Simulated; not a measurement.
Eu2HfTiO6: single-point calculation

System: Eu2HfTiO6 (Fm-3m, 10 atoms in the cell).
Method: DFT PBE+U, scalar-relativistic, plane waves, PAW, Ueff = 6 eV on Eu f; Ueff = 5 eV on Ti d, spin-polarised.

The structure derives from a Materials Project entry. It belongs to a series of runs on one base structure; here: band edges sought over the zone. Figures and captions count atoms from 1; the log counts them from 0 in places.

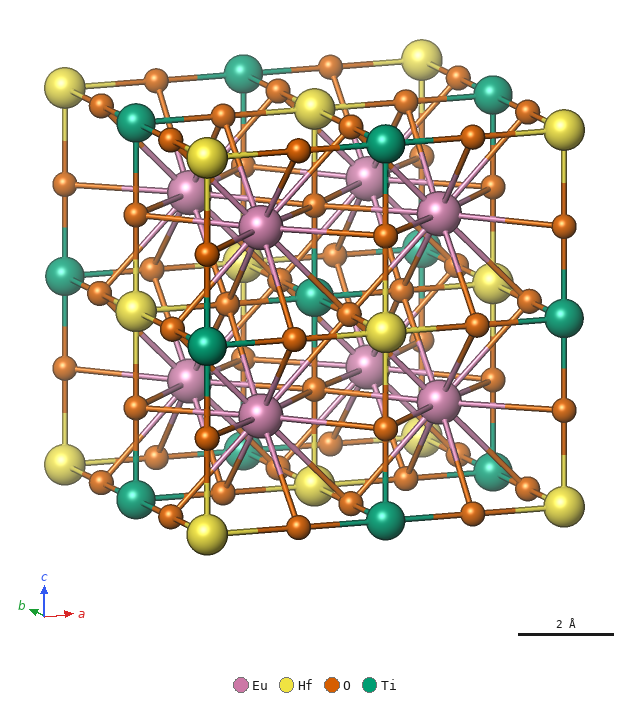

Figure 1. The structure (ball-and-stick view of the cell 4 times as large as that of the calculation, set on its symmetry axes, seen slightly off an axis). An atom can appear more than once, as a periodic image.

Input
```yaml
crystal:
  lattice:
    - [0.0, 4.0494164866, 4.0494164866]
    - [4.0494164866, 0.0, 4.0494164866]
    - [4.0494164866, 4.0494164866, 0.0]
  atoms:
    - { symbol: Eu, position: [0.25, 0.25, 0.25], spin: 7.55 }
    - { symbol: Eu, position: [0.75, 0.75, 0.75], spin: 7.55 }
    - { symbol: Hf, position: [0.0, 0.0, 0.0] }
    - { symbol: O, position: [0.7439802295, 0.2560197705, 0.2560197705] }
    - { symbol: O, position: [0.2560197705, 0.7439802295, 0.7439802295] }
    - { symbol: O, position: [0.2560197705, 0.7439802295, 0.2560197705] }
    - { symbol: O, position: [0.7439802295, 0.2560197705, 0.7439802295] }
    - { symbol: O, position: [0.2560197705, 0.2560197705, 0.7439802295] }
    - { symbol: O, position: [0.7439802295, 0.7439802295, 0.2560197705] }
    - { symbol: Ti, position: [0.5, 0.5, 0.5] }
basis:
  ecutwfc: 420
  xc_grid: 2
kpoints:
  mp_grid: { grid: [6, 6, 6] }
  band_path: { path: [VBM, CBM], npoints: 2 }
hamiltonian:
  xc: pbe
  hubbard:
    sites:
      - { species: Eu, l: f, u_eff: 6.0 }
      - { species: Ti, l: d, u_eff: 5.0 }
scf:
  occupations: { method: gaussian, width: 0.02 }
  lower_state_search: "off"
output:
  forces: true
  stress: true
  eigenvalues: true
  populations: true
  hubbard: { sites: [{ species: Eu, l: f }] }
magnetization:
  spin_polarized: true
checkpoint:
  read: start.run
  write: ck
  compress: false
  write_wavefunctions: false
  write_every: 100000
```

Launched with:
```bash
dft run input.yaml --threads 8 --pin off --max-ram 14336MiB --backend cpu --events-out ev --progress --plain --runs-dir out
```

What the program printed
```
Warning: checkpoint.read: spin seed differs: saved 4c9617a80fea…, current 53668f2b8699…; the loaded state replaces the seed-built initial guess (but the starting_ns of a DFT+U solve that opens without the state's occupation matrices), so the run may converge into the producing seed's basin, or, where the symmetry group that follows from this deck's starting moments and starting_ns does not hold the saved magnetisation, lose that magnetisation at its first build. Where atoms have moved since the state was saved, this difference can also decide whether moments are moved with them. A self-consistent run of this deck without the state starts from its starting moments and, under a DFT+U term, its starting_ns
Eu: projections on atomic orbitals take those of the free atom [Kr 4d10] 4f7 5s2 5p6 5d0 6s2, of charge +0.00 (hamiltonian.pseudopotentials.projection_atoms); the dataset's partial waves leave at most 1.0e-3 of an orbital's norm unspanned inside its sphere
Hf: projections on atomic orbitals take those of the free atom [Kr 4d10] 4f14 5s2 5p6 5d2 6s2, of charge +0.00 (hamiltonian.pseudopotentials.projection_atoms); the dataset's partial waves leave at most 4.9e-5 of an orbital's norm unspanned inside its sphere
O: projections on atomic orbitals take those of the free atom [He] 2s2 2p4, of charge +0.00 (hamiltonian.pseudopotentials.projection_atoms); the dataset's partial waves leave at most 1.9e-8 of an orbital's norm unspanned inside its sphere
Ti: projections on atomic orbitals take those of the free atom [Ne] 3s2 3p6 3d2 4s2, of charge +0.00 (hamiltonian.pseudopotentials.projection_atoms); the dataset's partial waves leave at most 4.1e-7 of an orbital's norm unspanned inside its sphere
Engine: dft, x86_64-unknown-linux-gnu
Pseudopotentials: kind: paw
Pseudopotential: Eu, paw, valence charge 17, recommended cutoff 420 eV (normal), Eu.paw
Pseudopotential: Hf, paw, valence charge 26, recommended cutoff 420 eV (normal), Hf.paw
Pseudopotential: O, paw, valence charge 6, recommended cutoff 420 eV (normal), O.paw
Pseudopotential: Ti, paw, valence charge 12, recommended cutoff 420 eV (normal), Ti.paw
Functional definition: PBE
  parameter kappa = 0.804
  parameter beta = 0.06672455060314922
  exchange = pbe_x(kappa = kappa, mu = beta*pi^2/3)
  correlation = pbe_c(beta = beta)
Crystal: 10 atoms, lattice volume = 132.803 Å³
Basis set: ecut = 420 eV, 2637 PW (Γ), exchange–correlation on 80×80×80 points (8 copies of the dense FFT grid, shifted against one another)
Bands: 74, of which v1, the nominal top of the filled ones, is band 54 counted from 1 (53 counted from 0)
Symmetry: 48 space group operations
Space group: Fm-3m (ITA 225), of the structure as read, at distance tolerance 5.1e-5 Å
Magnetic group: BNS 225.116 (UNI 1618), of the structure as read, at distance tolerance 5.1e-5 Å
k-points: 16 of 216
Non-local potential: Eu, projectors of the file, l = 0: 3, l = 1: 2, l = 2: 2, l = 3: 3
Non-local potential: Hf, projectors of the file, l = 0: 3, l = 1: 2, l = 2: 2, l = 3: 3
Non-local potential: O, projectors of the file, l = 0: 2, l = 1: 2, l = 2: 1
Non-local potential: Ti, projectors of the file, l = 0: 3, l = 1: 2, l = 2: 3, l = 3: 1
PAW form: soft (Blöchl's): semilocal exchange-correlation on the pseudo side does not see the compensation charge
PAW one-centre angular grid: Eu, 590 points (default); XC on 64 Gauss nodes
PAW one-centre angular grid: Hf, 590 points (default); XC on 64 Gauss nodes
PAW one-centre angular grid: O, 110 points (default); XC on 64 Gauss nodes
PAW one-centre angular grid: Ti, 590 points (default); XC on 64 Gauss nodes
Initial density: read from a saved state, or passed on in memory by an earlier SCF of this step, an earlier step, the calling program or the single point that the run made first
Starting moments: Σ|m| = 15.1 μB on 2 of 10 sites; this step starts from the density that it was given
Initial wavefunctions: pseudopotential atomic-orbital guess
Functional: x = pbe(κ = 0.804, μ = 0.2195149727645171), c = pbe(β = 0.06672455060314922)
iter 1 solved again at ethr=6.30e-8 eV; its pass at ethr=3.10e-3 eV (dr2=6.81e-5 eV) is discarded
SCF iter   1: F=—  HF=-39170.865927 eV  |F-HF|=—  |Δ(HF+E_count)|=         —  Δρ=7.95e-7 (↑7.95e-7 ↓4.01e-7)  dr2=1.09e-9  dr2_m=1.44e-10  M=14.000 μB ∫|m|=14.214 μB  β_m=0.30  ethr=6.30e-8  ⟨swp⟩=4.0  Hψ=16037  notcnv=0
eigensolver tolerance schedule: the retry pair's looser diagonalisation over-reported the residual by 62336.16 of it (diagonalisation noise at an unbounded share of the residual, at the tolerance the schedule requests for it); recorded, not acted on — ethr = c·dr2/N_el stays at c = 1.0e-1
preconditioner: auto → Resta (q_TF=auto, 2.636 Å⁻¹)  ε∞=5.1  [insulator: Δε(μ)=1.912 eV  Ē_g=15.370 eV  σ=0.020 eV  W_gap=1.00  n_scr=50 (ndim 8)  ℏωp=31.2 eV  f_vac=0.007  D(μ)=0.00/eV (n_scr^D=0)  ε∞_Penn≈5.1]
spin=Collinear: Resta preconditioning applied to the charge; magnetization (m = ρ↑ − ρ↓) channel mixes plain (no charge-response kernel on spin).
SCF iter   2: F=-39170.865927 eV  HF=-39170.865927 eV  |F-HF|=2.98e-10  |Δ(HF+E_count)|=   5.39e-8  Δρ=2.98e-7 (↑2.98e-7 ↓2.98e-7)  dr2=3.72e-10  dr2_m=1.81e-12  M=14.000 μB ∫|m|=14.214 μB  ethr=1.01e-12  ⟨swp⟩=8.4  Hψ=10149  notcnv=0
SCF 1 converged in 2 iterations: F = -39170.865927 eV  dr2 = 3.72e-10
  greatest PAW one-centre occupation: 1.000 electrons in one spin orbital (limit 2), on the Eu atom at site 1 (counted from 0), in its partial waves of l = 0
NSCF: frozen V_eff on 16 k-points
NSCF: frozen V_eff on 16 k-points
NSCF: frozen V_eff on 16 k-points
NSCF: frozen V_eff on 10 k-points
NSCF: frozen V_eff on 3 k-points
NSCF: frozen V_eff on 2 k-points
NSCF: frozen V_eff on 2 k-points
NSCF: frozen V_eff on 2 k-points
NSCF: frozen V_eff on 3 k-points
SCF converged after 2 iterations
Magnetization: 14.0000 μB (61.0000 up, 47.0000 down)
Absolute magnetization: 14.2136 μB (∫|ρ↑−ρ↓|, with the PAW one-centre terms)
Spin contamination: 0.0132 ħ² per cell (⟨S²⟩ above its minimum at these occupations)
Per-site moments (μB) at R_I (Å): [(6.86743390608911, 1.1813112607212235), (6.86743390608911, 1.1813112607212235), (0.0029983802614260814, 0.8553028106355548), (-0.017474332930613436, 0.8150814900869451), (-0.017474332930614393, 0.8150814900869453), (-0.017474332930613595, 0.8150814900869451), (-0.01747433293061334, 0.8150814900869453), (-0.017474332930613953, 0.8150814900869451), (-0.017474332930613297, 0.8150814900869453), (0.009497850133567931, 0.8150814900869451)]
Free energy (F): -39170.865927 eV
Harris-Foulkes:  -39170.865927 eV  (|F-HF|=2.98e-10)
Internal energy: -39170.865927 eV  (E = F + TS)
E sigma→0 (E₀):  -39170.865927 eV
Fermi energy:    13.534204 eV
--- Per-component energies (eV) ---
  E_band       = -96.364571
  E_kinetic    = 2442.434319
  E_local      = -12114.873965  (includes V_loc(G=0)·N_el)
  E_nonlocal   = 13.641284
  E_hartree    = 5189.066419
  E_xc         = -1196.563172
  E_vxc        = -1361.394817  (∫ρ·V_xc dr)
  E_hubbard    = 4.144537  (on-site DFT+U / exact-exchange correction)
  E_vhub       = -38.861324  (the Hubbard potential's part of the band-sum identity)
  E_paw        = -21707.021221  (= ΣΔE_a)
  E_vpaw       = 584.542698  (= ΣTr[D̂ρ^β])
  E_aug_tail   = 0.014913  (compensation charges beyond the density's cutoff)
  E_ewald      = -11801.709040
  E_smearing   = -0.000000  (= −TS)
  E_closure    = 0.000000  (closes the sum)
  Σ components = -39170.865927   (vs F -39170.865927, Δ=0.00e0)
--- Forces (eV/Å), atoms counted from 1 ---
  atom   1  Eu     0.00000000    -0.00000000    -0.00000000
  atom   2  Eu     0.00000000    -0.00000000    -0.00000000
  atom   3  Hf     0.00000000     0.00000000    -0.00000000
  atom   4  O     -0.00015254    -0.00000000    -0.00000000
  atom   5  O      0.00015254     0.00000000     0.00000000
  atom   6  O      0.00000000    -0.00015254     0.00000000
  atom   7  O     -0.00000000     0.00015254     0.00000000
  atom   8  O     -0.00000000     0.00000000    -0.00015254
  atom   9  O      0.00000000    -0.00000000     0.00015254
  atom  10  Ti     0.00000000     0.00000000     0.00000000
  max |Σ_I F_I| component: 1.90e-18 eV/Å
--- Stress (GPa, compression-positive) ---
       -0.021594       0.000000       0.000000
        0.000000      -0.021594      -0.000000
        0.000000       0.000000      -0.021594
  P = ⅓ Tr σ = -0.0216 GPa (-0.216 kbar)
--- Band table (eV; the first three rows and the last of 32) ---
  k-point 0 ↑: bands = ["-48.3855", "-46.1438", "-26.4398", "-26.4165", "-22.3312", "-22.3312", "-22.3312", "-17.2749", "-17.2749", "-17.2749", "-5.5404", "-5.4412", "-5.4412", "-5.4412", "-5.2829", "-5.2829", "-5.2829", "-4.6453", "-4.6453", "-4.1931", "-4.1931", "-4.1931", "1.7910", "1.7977", "1.7977", "1.7977", "1.8125", "1.8125", "1.8125", "6.9211", "7.6548", "7.6548", "8.1792", "8.1792", "8.1792", "9.0564", "9.0564", "9.0564", "10.2501", "10.2501", "10.2501", "11.2270", "11.2270", "11.2270", "11.2700", "11.2700", "11.2700", "12.1413", "12.1413", "12.1413", "12.2083", "12.2984", "12.3370", "12.3370", "12.3370", "12.5618", "12.5618", "12.5618", "12.5780", "12.5780", "12.5780", "14.4904", "14.4904", "14.4904", "16.0642", "16.0642", "16.3132", "16.7427", "16.7427", "17.3798", "17.3798", "17.3798", "17.4844", "17.4844"]
  k-point 1 ↑: bands = ["-48.3853", "-46.1437", "-26.4384", "-26.4172", "-22.3312", "-22.3312", "-22.3311", "-17.2752", "-17.2750", "-17.2750", "-5.7537", "-5.5206", "-5.4540", "-5.4540", "-5.3364", "-5.3364", "-4.9711", "-4.5737", "-4.5737", "-4.1828", "-4.1828", "-4.1755", "1.7911", "1.7975", "1.7975", "1.7978", "1.8080", "1.8111", "1.8111", "7.1158", "7.7766", "7.7766", "8.1076", "8.2486", "8.2486", "8.8383", "9.0319", "9.0319", "10.0276", "10.0276", "10.3126", "10.8027", "11.0259", "11.0259", "11.1828", "11.1828", "11.1973", "12.1399", "12.1399", "12.1492", "12.1963", "12.2836", "12.3078", "12.3078", "12.3078", "12.4357", "12.4357", "12.4609", "12.4609", "12.5592", "12.5752", "14.7288", "14.7587", "14.7587", "16.4105", "16.4105", "16.7796", "16.9752", "16.9752", "17.2021", "17.3344", "17.3344", "17.8001", "17.8001"]
  k-point 2 ↑: bands = ["-48.3849", "-46.1434", "-26.4338", "-26.4201", "-22.3312", "-22.3312", "-22.3309", "-17.2759", "-17.2752", "-17.2752", "-5.8951", "-5.7001", "-5.4851", "-5.4851", "-5.4141", "-5.4141", "-4.5747", "-4.4517", "-4.4517", "-4.1752", "-4.1645", "-4.1645", "1.7913", "1.7972", "1.7972", "1.7979", "1.7991", "1.8082", "1.8082", "7.5138", "8.0959", "8.0959", "8.1871", "8.3591", "8.4787", "8.4787", "8.9024", "8.9024", "9.4982", "9.4982", "9.8847", "10.4865", "10.7182", "10.7182", "10.9434", "10.9434", "11.0029", "12.1471", "12.1471", "12.1725", "12.1908", "12.2464", "12.2464", "12.2482", "12.2596", "12.2822", "12.2822", "12.2926", "12.2926", "12.5534", "12.5712", "15.1985", "15.2001", "15.2001", "16.9558", "16.9558", "17.2147", "17.4052", "17.4052", "17.4746", "17.4746", "17.5828", "18.3254", "18.4032"]
  k-point 15 ↓: bands = ["-48.3805", "-46.1296", "-23.2830", "-23.2736", "-22.3181", "-22.3175", "-22.3161", "-17.2712", "-17.2703", "-17.2689", "-5.5529", "-5.1942", "-4.6431", "-4.5224", "-4.4767", "-4.3454", "-2.8926", "-2.8705", "-2.8264", "-2.6956", "-2.6193", "-2.5378", "1.7935", "1.7978", "1.7983", "1.7986", "1.8081", "1.8086", "1.8127", "7.3328", "7.4114", "7.7045", "7.9685", "8.4568", "8.8983", "9.1209", "9.1291", "9.2277", "9.4761", "9.7498", "10.0612", "10.2051", "10.3276", "10.4574", "10.6534", "10.7058", "11.2979", "15.1420", "15.6380", "15.8065", "16.8220", "17.1935", "17.6811", "17.6965", "17.8769", "18.8549", "18.9960", "19.2998", "19.3447", "19.8002", "19.8901", "20.2523", "20.7006", "20.7449", "20.9720", "21.2961", "22.1992", "22.2896", "22.3893", "22.4401", "22.5429", "22.7407", "22.7469", "22.8073"]
Occupation matrices written to [file]
--- Löwdin populations: 10 sites ---
  site symbol       q [e]    m [muB]
     0     Eu     16.3587     7.0323
     1     Eu     16.3587     7.0323
     2     Hf     24.6697     0.0141
     3      O      6.6610    -0.0169
     4      O      6.6610    -0.0169
     5      O      6.6610    -0.0169
     6      O      6.6610    -0.0169
     7      O      6.6610    -0.0169
     8      O      6.6610    -0.0169
     9     Ti     10.3927     0.0183
  spilling = 0.002357 (of n_electrons = 108.000000)
--- Occupation matrices: 2 shells (run DFT+U table (all-electron-ortho-atomic); ε = 6.54e-4) ---
  Eu0 f_4F: site group Td (-43m)
  Eu0 f_4F up     Tr n = 6.9839  λ = 0.993 0.998 0.998 0.998 0.999 0.999 0.999  [xyz 1.00 (A2u 1.00) A1(1.00) | 6× z3 0.17 (T1u 0.50) T1(0.50)]
  Eu0 f_4F dn     Tr n = 0.0169  λ = 0.001 0.001 0.001 0.002 0.004 0.004 0.004  [4× z3 0.25 (T1u 0.75) T2(0.75) | 3× z(x2-y2) 0.33 (T2u 1.00) T1(1.00)]
  Eu1 f_4F: site group Td (-43m)
  Eu1 f_4F up     Tr n = 6.9839  λ = 0.993 0.998 0.998 0.998 0.999 0.999 0.999  [xyz 1.00 (A2u 1.00) A1(1.00) | 6× z3 0.17 (T1u 0.50) T1(0.50)]
  Eu1 f_4F dn     Tr n = 0.0169  λ = 0.001 0.001 0.001 0.002 0.004 0.004 0.004  [4× z3 0.25 (T1u 0.75) T2(0.75) | 3× z(x2-y2) 0.33 (T2u 1.00) T1(1.00)]
  Tr n, λ and their labels are of the run-group-symmetrised matrices; stabiliser: 48 of 96 elements of G0×{1,Θ} (closed), max defect 4.0e-15 at τ = 1.4e-4
```

File populations.tsv
```
# site	symbol	l	j	q_up	q_dn
# orbitals = lowdin
# n_electrons = 108.000000
# spilling = 0.002357
# projection_atom_Eu: [Kr 4d10] 4f7 5s2 5p6 5d0 6s2
# projection_atom_Hf: [Kr 4d10] 4f14 5s2 5p6 5d2 6s2
# projection_atom_O: [He] 2s2 2p4
# projection_atom_Ti: [Ne] 3s2 3p6 3d2 4s2
0	Eu	0_5S	-	0.969347	0.971604
0	Eu	0_6S	-	0.152261	0.141138
0	Eu	1_5P	-	2.983730	2.976787
0	Eu	2_5D	-	0.603794	0.551523
0	Eu	3_4F	-	6.986336	0.022150
1	Eu	0_5S	-	0.969347	0.971604
1	Eu	0_6S	-	0.152261	0.141138
1	Eu	1_5P	-	2.983730	2.976787
1	Eu	2_5D	-	0.603794	0.551523
1	Eu	3_4F	-	6.986336	0.022150
2	Hf	0_5S	-	0.969264	0.968929
2	Hf	0_6S	-	0.211497	0.211103
2	Hf	1_5P	-	2.987613	2.987183
2	Hf	2_5D	-	1.175581	1.162695
2	Hf	3_4F	-	6.997924	6.997885
3	O	0_2S	-	0.853259	0.852871
3	O	1_2P	-	2.468793	2.486035
4	O	0_2S	-	0.853259	0.852871
4	O	1_2P	-	2.468793	2.486035
5	O	0_2S	-	0.853259	0.852871
5	O	1_2P	-	2.468793	2.486035
6	O	0_2S	-	0.853259	0.852871
6	O	1_2P	-	2.468793	2.486035
7	O	0_2S	-	0.853259	0.852871
7	O	1_2P	-	2.468793	2.486035
8	O	0_2S	-	0.853259	0.852871
8	O	1_2P	-	2.468793	2.486035
9	Ti	0_3S	-	0.935241	0.934732
9	Ti	0_4S	-	0.229018	0.228687
9	Ti	1_3P	-	2.992231	2.992064
9	Ti	2_3D	-	1.048979	1.031700
```

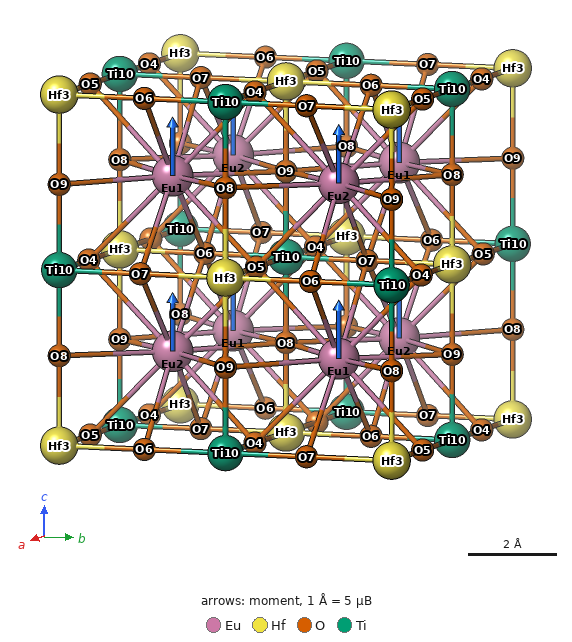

Figure 2. Magnetic moments of the sites as blue arrows (ball-and-stick view of the cell 4 times as large as that of the calculation, set on its symmetry axes, seen slightly off an axis; atoms are numbered from 1 in the order of the input); small moments hardly show. The run is collinear, so the axis drawn is arbitrary. Site moments: Eu1, Eu2 (6.87 μB). They are counted near the atoms and needn't add up to the moment of the cell.

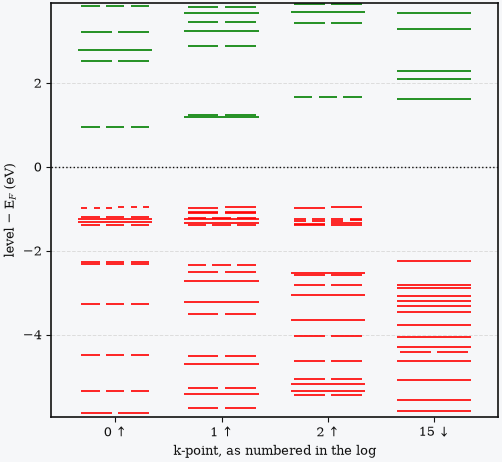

Figure 3. Kohn–Sham levels near the Fermi level (dotted) at the few k-points that the log prints; levels within 0.02 eV of each other stand side by side. Among these points the highest filled and lowest empty levels are 1.91 eV apart, which is the gap on the mesh.

Key numbers

- outcome: converged
- space group (tolerance 0.01 Å): Fm-3m (225)
- electrons treated: 108
- free energy: −39170.8659 eV
- Fermi energy: 13.534 eV
- gap on the k-point mesh: 1.91 eV
- gap on the band path: 1.91 eV
- net moment of the cell: 14.00 μB
- integrated absolute moment: 14.21 μB
- pressure: −0.02 GPa
- largest force (length of the vector): under 0.001 eV/Å
- hardware: 8 threads of Intel Xeon (Sapphire Rapids), 32 GiB of memory available, shared host
- wall time: 6.7 s (CPU time 44 s)
- peak memory: 1.1 GiB

Remarks

The electronic state found may not be the lowest one. The program warns: the state was not tested for a lower one. DFT+U on an f shell has many self-consistent states, and spin–orbit coupling is left out here.
